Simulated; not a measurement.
## Ac (Fm-3m, 1 atom in the cell): from the cell to its phonons

Wanted: phonon frequencies of Ac (Fm-3m, 1 atom in the cell) and what follows from them.

Main program and level: unnamed code; DFT PBEsol, scalar-relativistic, plane waves, PAW.

## Step 1: Starting point

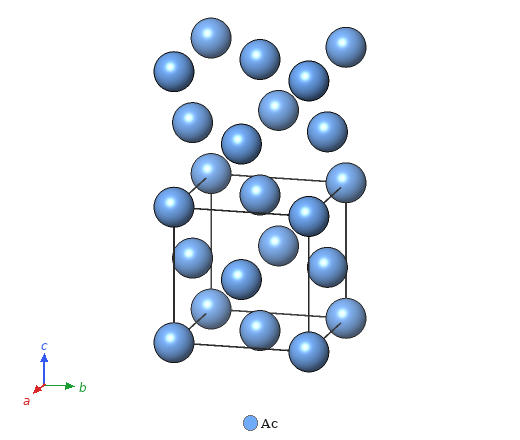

Start, viewed slightly off an axis; actinium blue. 1×1×2 cells are drawn. This picture shows the conventional cell, with its axes. Some periodic images of atoms are drawn too.

## Step 2: Bringing the structure to rest

The volume is held at the value of the starting cell, and symmetry leaves nothing else free, so this is a single point.

Contents of input.yaml:

```yaml
crystal:
  lattice:
    - [0.0, 2.6555, 2.6555]
    - [2.6555, 0.0, 2.6555]
    - [2.6555, 2.6555, 0.0]
  atoms:
    - { symbol: Ac, position: [0.0, 0.0, 0.0] }
kpoints:
  mp_grid: { grid: [14, 14, 14] }
hamiltonian:
  xc: pbesol
scf:
  occupations: { method: gaussian, width: 0.1 }
output:
  forces: true
  stress: true
  eigenvalues: true
  write_density: true
  write_potential: true
  elf: true
  volumetric_format: npy
```

Command:

```console
dft run input.yaml --threads 4 --pin off --max-ram 14336MiB --backend cpu --events-out ev --progress --plain --runs-dir out
```

Numbers of over 12 decimals in the logs are rounded to 6 here.

The log of the run:

```text
Engine: dft, aarch64-unknown-linux-gnu
Pseudopotentials: kind: paw
Pseudopotential: Ac, paw, valence charge 21, recommended cutoff 590 eV (normal), Ac.paw
Functional definition: PBEsol
  exchange = pbesol_x
  correlation = pbesol_c
Crystal: 1 atoms, lattice volume = 37.451 Å³
Basis set: ecut = 590 eV, 1243 PW (Γ), exchange–correlation on 72×72×72 points (8 copies of the dense FFT grid, shifted against one another)
Bands: 15, of which v1, the nominal top of the filled ones, is band 11 counted from 1 (10 counted from 0)
Symmetry: 48 space group operations
Space group: Fm-3m (ITA 225), of the structure as read, at distance tolerance 3.3e-5 Å
k-points: 104 of 2744
Non-local potential: Ac, projectors of the file, l = 0: 3, l = 1: 3, l = 2: 3, l = 3: 3
PAW form: soft (Blöchl's): semilocal exchange-correlation on the pseudo side does not see the compensation charge
PAW frozen core: Ac, regenerated for the run's functional, and the local potential with it (the file was generated under x = pbe(κ = 0.804, μ = 0.219515), c = pbe(β = 0.066725))
PAW one-centre angular grid: Ac, 590 points (default); XC on 64 Gauss nodes
Initial density: superposition of atomic densities (chi_scale 0.1, normalization cell)
Initial wavefunctions: pseudopotential atomic-orbital guess
Functional: x = pbesol(κ = 0.804, μ = 0.123457), c = pbesol(β = 0.046)
SCF iter   1: F=—  HF=-15858.367516 eV  |F-HF|=—  |Δ(HF+E_count)|=         —  Δρ=1.23e-2  dr2=8.67e-2  ethr=3.10e-3  ⟨swp⟩=8.1  Hψ=10512  notcnv=0
preconditioner: auto → Kerker (q_TF=auto, 2.478 Å⁻¹)  [metal: Δε(μ)=0.006 eV  Ē_g=13.076 eV  σ=0.100 eV  W_gap=0.04  n_scr=14 (ndim 8)  ℏωp=18.2 eV  f_vac=0.000  D(μ)=2.34/eV (n_scr^D=26)]
SCF iter   2: F=—  HF=-15858.342989 eV  |F-HF|=—  |Δ(HF+E_count)|=   2.45e-2  Δρ=7.54e-3  dr2=3.48e-2  ethr=4.13e-4  ⟨swp⟩=2.1  Hψ=2830  notcnv=0  defer=20
SCF iter   3: F=—  HF=-15858.327181 eV  |F-HF|=—  |Δ(HF+E_count)|=   1.58e-2  Δρ=1.39e-3  dr2=5.43e-4  ethr=1.66e-4  ⟨swp⟩=2.9  Hψ=2676  notcnv=0  defer=20
SCF iter   4: F=—  HF=-15858.327070 eV  |F-HF|=—  |Δ(HF+E_count)|=   1.12e-4  Δρ=3.40e-4  dr2=2.21e-5  ethr=2.59e-6  ⟨swp⟩=2.4  Hψ=2513  notcnv=0  defer=20
SCF iter   5: F=—  HF=-15858.327070 eV  |F-HF|=—  |Δ(HF+E_count)|=   3.41e-7  Δρ=7.32e-5  dr2=1.12e-6  ethr=1.05e-7  ⟨swp⟩=3.0  Hψ=2807  notcnv=0  defer=20
SCF iter   6: F=-15858.327070 eV  HF=-15858.327070 eV  |F-HF|=9.91e-10  |Δ(HF+E_count)|=   3.90e-7  Δρ=1.15e-5  dr2=2.96e-8  ethr=4.76e-10  ⟨swp⟩=13.3  Hψ=15208  notcnv=0
SCF 1 converged in 6 iterations: F = -15858.327070 eV  dr2 = 2.96e-8
  Residual-converged pass: ⟨swp⟩=1.0  Hψ=1980  notcnv=0  max |occ|·‖R‖ = 7.0e-9 eV (tolerance 1.0e-8 eV)  dr2=2.96e-8  dr2_onsite=8.38e-11  max |Δocc| = 4.0e-13
  greatest PAW one-centre occupation: 0.994 electrons in one spin orbital (limit 2), on the Ac atom at site 0 (counted from 0), in its partial waves of l = 2
SCF converged after 6 iterations
Free energy (F): -15858.327070 eV
Harris-Foulkes:  -15858.327070 eV  (|F-HF|=9.91e-10)
Internal energy: -15858.315213 eV  (E = F + TS)
E sigma→0 (E₀):  -15858.321141 eV
Entropy (-TS):   -0.011857 eV (-11.857 meV/atom)
Fermi energy:    15.363476 eV
--- Per-component energies (eV) ---
  E_band       = -584.459507
  E_kinetic    = 398.768905
  E_local      = -3158.853384  (includes V_loc(G=0)·N_el)
  E_nonlocal   = 634.488937
  E_hartree    = 1101.675780
  E_xc         = -614.249602
  E_vxc        = -224.550328  (∫ρ·V_xc dr)
  E_paw        = -11479.376051  (= ΣΔE_a)
  E_vpaw       = -437.662779  (= ΣTr[D̂ρ^β])
  E_aug_tail   = 0.000800  (compensation charges beyond the density's cutoff)
  E_ewald      = -2741.008407
  E_core_change = 0.237809  (= ΣΔE_core)
  E_smearing   = -0.011857  (= −TS)
  E_closure    = 0.000000  (closes the sum)
  Σ components = -15858.327070   (vs F -15858.327070, Δ=0.00e0)
--- Forces (eV/Å), atoms counted from 1 ---
  atom   1  Ac    -0.00000000     0.00000000     0.00000000
  max |Σ_I F_I| component: 5.09e-31 eV/Å
--- Stress (GPa, compression-positive) ---
        3.791443       0.000000       0.000000
       -0.000000       3.791443      -0.000000
        0.000000      -0.000000       3.791443
  P = ⅓ Tr σ = 3.7914 GPa (37.914 kbar)
--- Band table (eV; the first three rows and the last of 104) ---
  k-point 0: bands = [... 7 lower, 1.3012, 1.3012, 11.0435, 17.0315, 17.0315, 17.0315, 17.7571, 19.4618]
  k-point 1: bands = [... 7 lower, 1.2865, 1.2865, 11.2583, 16.5804, 17.0905, 17.0905, 18.2887, 19.2048]
  k-point 2: bands = [... 7 lower, 1.2459, 1.2459, 11.8154, 16.0867, 17.2203, 17.2203, 18.7796, 18.8531]
  k-point 103: bands = [... 7 lower, -0.0233, 0.4437, 14.3033, 15.4576, 16.6645, 17.2248, 19.9718, 20.0079]
```

It took 2 s on 4 threads of Arm Neoverse V2, shared host; peak memory 0.45 GiB; 7.3 s of CPU time.

In the SCF lines HF is the Harris–Foulkes energy and dr2 the Hartree energy of the density residual, in eV; the loop may stop once dr2 is under the threshold and the program's other checks hold. Hψ counts applications of the Hamiltonian.

Numbers from this step:

```
pressure          : 3.791 GPa
volume per atom   : 37.45 Å³
gap on the k-mesh : 0 eV
```

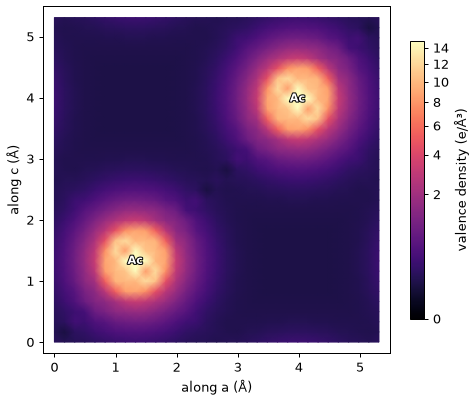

Valence density in the ac plane of the conventional cell at fractional y = 0.000, with atoms of Ac within 0.2 Å of it. It is the smooth field of the valence electrons, not physical close to the nuclei. The map starts off the cell's origin, so that atoms lie inside it. The colour scale is stretched toward low values.

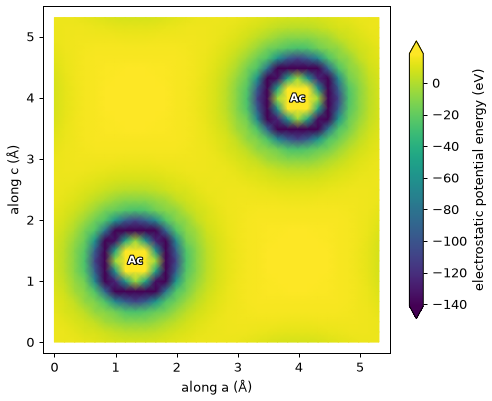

Electrostatic potential energy in the ac plane of the conventional cell at fractional y = 0.000, with atoms of Ac within 0.2 Å of it. With pseudopotentials it is smooth inside the atoms' cores, unlike the true potential. The map starts off the cell's origin, so that atoms lie inside it.

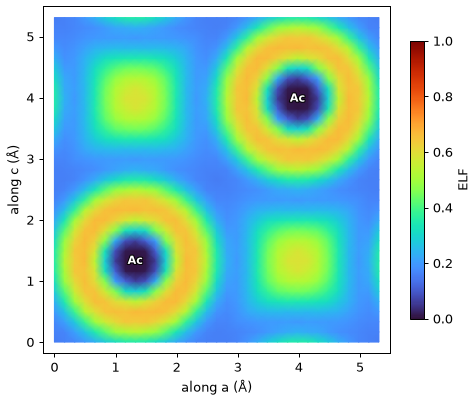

ELF in the ac plane of the conventional cell at fractional y = 0.000, with atoms of Ac within 0.2 Å of it. It is the smooth field of the valence electrons, not physical close to the nuclei. The map starts off the cell's origin, so that atoms lie inside it.

The run ends at a pressure of 3.79 GPa.

## Step 3: Tight relaxation

Symmetry and the fixed volume leave nothing to relax, so a single point is run, using the mesh and the filling of the phonon run that follows.

input.yaml, the sections that differ from step 2:

```yaml
kpoints:
  mp_grid: { grid: [16, 16, 16] }
scf:
  occupations: { method: methfessel_paxton, width: 0.2 }
output:
  forces: true
  stress: true
  eigenvalues: true
# crystal, hamiltonian: as in step 2
```

The log of the run:

```text
[...]
Crystal: 1 atoms, lattice volume = 37.451 Å³
Basis set: ecut = 590 eV, 1243 PW (Γ), exchange–correlation on 72×72×72 points (8 copies of the dense FFT grid, shifted against one another)
Bands: 15, of which v1, the nominal top of the filled ones, is band 11 counted from 1 (10 counted from 0)
Symmetry: 48 space group operations
[...]
k-points: 145 of 4096
[...]
--- Band table (eV; the first three rows and the last of 145) ---
  k-point 0: bands = [... 7 lower, 1.3029, 1.3029, 11.0434, 17.0334, 17.0334, 17.0334, 17.7601, 19.4623]
  k-point 1: bands = [... 7 lower, 1.2916, 1.2916, 11.2093, 16.6558, 17.0792, 17.0792, 18.2012, 19.2527]
  k-point 2: bands = [... 7 lower, 1.2598, 1.2598, 11.6551, 16.1898, 17.1898, 17.1898, 18.7334, 18.9286]
  k-point 144: bands = [... 7 lower, -0.1600, 0.4421, 14.4432, 16.0433, 16.0433, 17.0331, 19.9982, 19.9982]
[key lines of the parts left out:]
SCF converged after 6 iterations
Free energy (F): -15858.327369 eV
Fermi energy:    15.352388 eV
P = ⅓ Tr σ = 3.8101 GPa (38.101 kbar)
```

It took 1.9 s on 4 threads; peak memory 0.47 GiB.

Numbers from this step:

| Item | Value |
| --- | --- |
| pressure | 3.810 GPa |

The forces vanish by symmetry. The volume is held at 37.45 Å³/atom, so a pressure of 3.81 GPa remains at this level.

## Step 4: Phonons on a q mesh

Stability and thermal properties need the whole zone. Linear response on a 4×4×4 q mesh gives force constants as far as a supercell of that size would.

input.yaml, the sections that differ from step 3:

```yaml
output:
  eigenvalues: true
phonons:
  method: dfpt
  qmesh: [4, 4, 4]
  temperatures: { t_max: 400, t_step: 50 }
  qpath:
    path:
      - [[0.0, 0.0, 0.0], [0.5, 0.0, 0.5], [0.625, 0.25, 0.625]]
      - [[0.375, 0.375, 0.75], [0.0, 0.0, 0.0], [0.5, 0.5, 0.5], [0.5, 0.25, 0.75], [0.5, 0.0, 0.5]]
    npoints: 10
# crystal, kpoints, hamiltonian, scf: as in step 3
```

The log of the run:

```text
[...]
Crystal: 1 atoms, lattice volume = 37.451 Å³
Basis set: ecut = 590 eV, 1243 PW (Γ), exchange–correlation on 72×72×72 points (8 copies of the dense FFT grid, shifted against one another)
Bands: 15, of which v1, the nominal top of the filled ones, is band 11 counted from 1 (10 counted from 0)
Symmetry: 48 space group operations
k-points: 145 of 4096
[...]
SCF iter   1: F=—  HF=-15858.367716 eV  |F-HF|=—  |Δ(HF+E_count)|=         —  Δρ=1.24e-2  dr2=8.68e-2  ethr=3.10e-3  ⟨swp⟩=7.6  Hψ=14112  notcnv=0
[...]
SCF iter   9: F=-15858.327369 eV  HF=-15858.327369 eV  |F-HF|=5.46e-12  |Δ(HF+E_count)|=  1.27e-11  S|Δr|=    0.00e0  Δρ=5.48e-8  dr2=9.54e-13  ethr=1.00e-12  ⟨swp⟩=7.5  Hψ=12679  notcnv=0
SCF 1 converged in 9 iterations: F = -15858.327369 eV  dr2 = 9.54e-13
[...]
NSCF: frozen V_eff on 145 k-points
[...]
DFPT response loops at q = (0, 0, 0) (fractional): preconditioner auto → Kerker (q_TF=auto, 2.478 Å⁻¹) (partly filled bands, converged f_vac=0.000); β = 1.00, the filter's whole step (`scf.mixing.beta` (0.50) is not read by the response loops under this deck's `scf.mixing.preconditioner`; to damp them name `kerker` or `kerker_dos`, under which they read `scf.mixing.beta`, and type it under 1.00, their step now; both keys bind the ground state too); Broyden in place of MSR1
[...]
SCF converged after 9 iterations
[...]
Free energy (F): -15858.327369 eV
[...]
Internal energy: -15858.325709 eV  (E = F + TS)
E sigma→0 (E₀):  -15858.326954 eV
Entropy (-TS):   -0.001660 eV (-1.660 meV/atom)
Fermi energy:    15.352398 eV
[...]
--- Band table (eV; the first three rows and the last of 145) ---
  k-point 0: bands = [... 7 lower, 1.3029, 1.3029, 11.0435, 17.0334, 17.0334, 17.0334, 17.7601, 19.4624]
  k-point 1: bands = [... 7 lower, 1.2917, 1.2917, 11.2093, 16.6558, 17.0792, 17.0792, 18.2012, 19.2528]
  k-point 2: bands = [... 7 lower, 1.2598, 1.2598, 11.6551, 16.1898, 17.1898, 17.1898, 18.7334, 18.9286]
  k-point 144: bands = [... 7 lower, -0.1600, 0.4421, 14.4432, 16.0433, 16.0433, 17.0331, 19.9982, 19.9982]
--- Phonons (Γ-DFPT): 1 representative perturbation + reference (Σ response iterations 3) ---
  ASR residual: 1.154e-4 → 0.000e0 eV/Å²; symmetrization residual: 6.548e-11 eV/Å²
  ASR residual per site (eV/Å²): 1.15e-4
  Γ frequencies (cm⁻¹): 0.00 0.00 0.00
--- Phonons (arbitrary-q DFPT): 8 irreducible q on the 4×4×4 mesh ---
  q = [0.0000, 0.0000, 0.0000] (star 1, of the zone-centre solve; hermiticity 1.29e-8, symmetrization 5.67e-7): -0.00 0.00 0.00
  q = [0.0000, 0.0000, 0.2500] (star 8, 1 solved perturbation on 2176 of 4096 k-point pairs; hermiticity 8.36e-13, symmetrization 3.51e-11): 32.11 32.11 65.50
[...]
q = [0.0000, 0.2500, 0.2500] (star 6, 2 solved perturbations in 1808 linear systems a pass and spin channel, the states on 1160 of 4096 k-point pairs; hermiticity 1.18e-12, symmetrization 2.02e-12): 50.45 50.45 55.97
[...]
sum rule: each row above includes the acoustic sum rule's correction from the zone centre's row sums; it moved no ω² by more than (0.37 cm⁻¹)²
  mesh force constants: q→R imaginary residual 0.00e0; ASR residual 1.154e-4 → 0.000e0 eV/Å²; symmetrization residual 8.882e-16 eV/Å²
  interpolated dispersion: 62 rows × 3 modes
  density of states and harmonic sums: on the 20×20×20 q-mesh, interpolated from the force constants of a 4×4×4 supercell (no non-analytic term)
  largest difference from the sums on the solved wave vectors: F 3.59e-3 eV, S 1.30e-5 and C_V 4.01e-6 eV/K
  zero-point energy: 0.010288 eV/cell   skipped modes (ω ≤ 0): 3   left out of the sums: 1.25e-4 of the cell's modes: C_V's classical limit lies that fraction below 3 k_B per atom; for a crystal, a wire or a layer, F and S can be off by more, and a phonons.interpolated_qmesh denser along its periods is the remedy for the sampling
```

Wall time 7 min (4 threads); peak memory 8.1 GiB; 27 min of CPU time.

Numbers from this step:

```
sum-rule residual before enforcement                    : 1.15e-4 eV/Å²
lowest frequency on the path                            : 0 cm⁻¹
highest frequency on the path or at a solved wavevector : 97.8 cm⁻¹
mean frequency                                          : 55.3 cm⁻¹
Debye temperature (second moment)                       : 106 K
logarithmic mean frequency                              : 53.1 cm⁻¹
lowest mode on the q mesh (acoustic modes at Γ apart)   : 23.21 cm⁻¹
zero-point energy per atom                              : 10.29 meV
heat capacity at 300 K                                  : 24.78 J/(mol atoms K)
vibrational entropy at 300 K                            : 59.13 J/(mol atoms K)
```

Frequencies (cm⁻¹) solved at each irreducible wavevector; negative means imaginary. Frequencies by wavevector, by row:

```
q in reciprocal lattice units  star  mode 1  mode 2  mode 3
                        0 0 0     1       0       0       0
                     0 0 0.25     8    32.1    32.1    65.5
                     0 0 -0.5     4    23.2    23.2    82.6
                  0 0.25 0.25     6    50.5    50.5      56
                  0 0.25 -0.5    24    45.6    58.5    71.2
                 0 0.25 -0.25    12    42.1    62.4    68.2
                  0 -0.5 -0.5     3    61.7    61.7    97.8
              0.25 -0.5 -0.25     6    60.9    61.9    61.9
```

Interpolated from a 4×4×4 q mesh. Phonon branches along the path, in cm⁻¹:

```
    point  branch 1  branch 2  branch 3
        Γ         0         0         0
        X        62        62        98
        U        49        63        76
jump to K        49        63        76
        Γ         0         0         0
        L        23        23        83
        W        61        62        62
        X        62        62        98
```

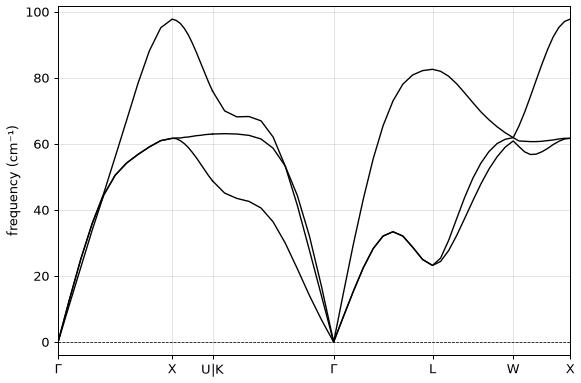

Phonon branches along the path.

The phonon density of states has structure finer than the step of the table below, so its rows give means over 10 cm⁻¹, whole bins alone (the curve runs from 0.5 to 97.5 cm⁻¹). Peaks (cm⁻¹: height): 61.5: 0.120, 70.5: 0.0745.

Tetrahedra on a 20×20×20 mesh, mean over bins of 1 cm-1. Interpolated from a 4×4×4 q mesh. The phonon density of states by wavenumber; means over each step:

```
wavenumber (cm⁻¹)  phonon density of states (1/cm⁻¹/cell)
               10                                  8.5e-4
               20                                 0.00383
               30                                  0.0230
               40                                  0.0494
               50                                  0.0641
               60                                  0.0772
               70                                  0.0566
               80                                  0.0209
               90                                 0.00375
```

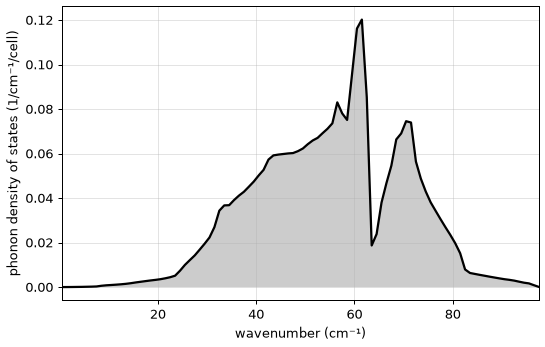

Phonon density of states against wavenumber.

Second derivatives of the energy by pair, one row for each kind of neighbour of each atom listed. Each entry sums the pair over the periodic images of the supercell that the q mesh stands for, and in a polar crystal it holds the long-range dipole part too. Force constants by pair, by row:

```
atom  neighbour  distance (Å)  third of the trace (eV/Å²)  along the pair's line (eV/Å²)
 Ac1     itself             0                       2.736                              –
 Ac1         Ac         3.755                     -0.1756                        -0.6095
 Ac1         Ac         5.311                      0.0778                         0.1878
 Ac1         Ac         6.505                     -0.0474                         0.0127
```

Harmonic thermodynamic functions per atom, from the density of states. Interpolated from a 4×4×4 q mesh. Thermodynamic functions, by row:

```
T (K)  F_vib (meV/atom)  S (J/mol-atom/K)  C_V (J/mol-atom/K)
    0             10.29                 0                   0
   50               6.9             16.97               20.12
  100             -6.23             32.34               23.59
  200            -49.38             49.11               24.59
  300            -105.8             59.13               24.78
  400              -171             66.27               24.85
```

Harmonic mean-square displacement, third of the trace. Interpolated from a 4×4×4 q mesh. Mean square displacements, by row:

```
T (K)  Ac1 U_eq (Å²)
    0        0.00147
  100        0.00485
  300        0.01407
  600        0.02805
```

Symmetry leaves 8 wavevectors to solve. The lowest mode among them, the acoustic zeros apart, lies at q = (0, 0, -0.5) and is real, 23.2 cm⁻¹.

## Step 5: Summary of results

```
space group (within 0.01 Å)                             : Fm-3m
volume per atom                                         : 37.5 Å³
electronic character                                    : no gap on this mesh
lowest mode on the q mesh (acoustic modes at Γ apart)   : 23.2 cm⁻¹
highest frequency on the path or at a solved wavevector : 97.8 cm⁻¹
zero-point energy per atom                              : 10.3 meV
heat capacity at 300 K                                  : 24.8 J/(mol atoms K)
vibrational entropy at 300 K                            : 59.1 J/(mol atoms K)
Debye temperature (second moment)                       : 106 K
imaginary modes on the 4×4×4 q mesh                     : none
```

**Reading.** The structure is a minimum as far as tested: no mode is imaginary at the 8 irreducible wavevectors of the 4×4×4 mesh, and the softest away from the acoustic zeros lies at 23 cm⁻¹. The volume was held at that of the database entry and not relaxed, so the modes belong to a cell under 3.81 GPa at this level. With no gap, or one that is small against the smearing, the frequencies hang on the k mesh and the smearing, most of all near Kohn anomalies. Spin-orbit coupling is left out, which can matter for the heavy elements here. These are harmonic frequencies at zero temperature: anharmonic shifts, linewidths and thermal expansion are left out.

[Logs are printed without paths, hosts, clocks, repeated set-up lines and the standing remarks that a program may print on its own settings, such as how far it seeks lower states.]

[Hosts, paths, dates, database ids (printed as entryN), source tags and the programs' standing remarks are cut or masked in the printed files.]
